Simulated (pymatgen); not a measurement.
# NaBH₄O₄ seen with X-rays and with neutrons

NaBH₄O₄, monoclinic, space group P2₁/c (No. 14), a = 6.146 Å, b = 10.566 Å, c = 5.886 Å and β = 111.6°. Both patterns were computed from this one structure by kinematic theory, for Cu Kα₁ radiation (1.5406 Å) and neutrons of 2.41 Å (nuclear scattering alone). The axis d doesn’t depend on the wavelength, so lines of the same planes stand at the same place.

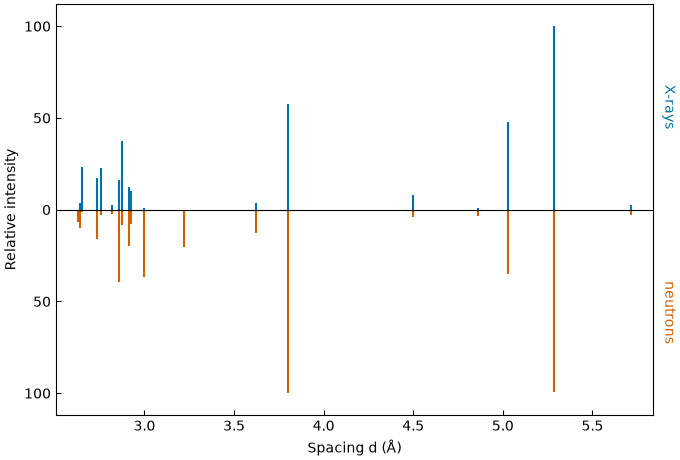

In the range that both cover, (020) (d = 5.283 Å) is the strongest line with X-rays and (021) (d = 3.801 Å) with neutrons. (021) goes from 57 % with X-rays to 100 % with neutrons. (131̄) goes from 38 % with X-rays to 8 % with neutrons. X-rays scatter from electrons, so Na with 11 of them outweighs H with 1, and the atoms' scattering falls off towards small d. Neutrons scatter from nuclei, without such a fall-off, and with scattering lengths that have nothing to do with the number of electrons: 3.6 fm for Na, 5.8 fm for O, 5.3 fm for B and −3.7 fm for H. The negative sign of H means a phase opposite to that of the other nuclei. The X-ray pattern was computed with the atoms at rest, the neutron pattern with B factors of 1.7 to 2.1 Å². Both patterns are scaled to their strongest line in the range shown; lines under about 1 % are missing.

Run times and hardware (pymatgen, NaBH4O4), all on 1 thread of Arm Neoverse N1, shared host:

| run | wall time |
| --- | --- |
| X-ray powder pattern | 2.6 s |
| neutron powder pattern | 2.6 s |
